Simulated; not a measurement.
# N on the O site in BaO: how the atoms around it move

N on the O site in BaO, a crystal with space group Fm3̄m: neutral, in a supercell of 54 atoms whose total spin moment was set to 1 μB. The atoms were relaxed with r²SCAN.

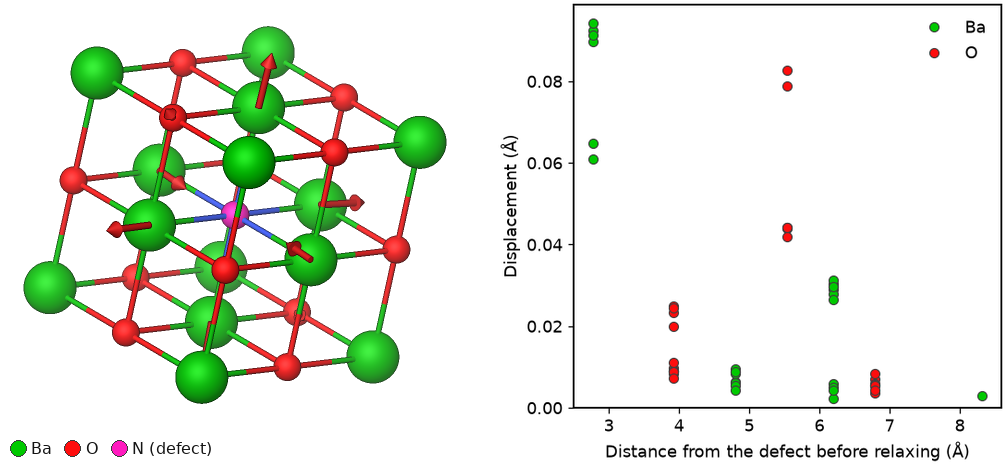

Left: the surroundings of the defect before relaxing, with arrows 16 times as long as the displacements. Right: how far each other atom moves.

The nearest neighbours of the N atom are six Ba. Some of them move toward it and others away: Ba from 2.77 Å to 2.71–2.86 Å. The largest displacement of another atom is 0.09 Å; beyond 5.9 Å, half the shortest distance between a defect and its periodic image, no atom moves by more than 0.04 Å.

Cost of the run (relaxation of atoms, r2SCAN, spin-polarised, Ba27NO26, 54 atoms, k-mesh 1×1×1, cutoff 500 eV): 9.8 min of wall time on 4 threads of Arm Neoverse V2, shared host.
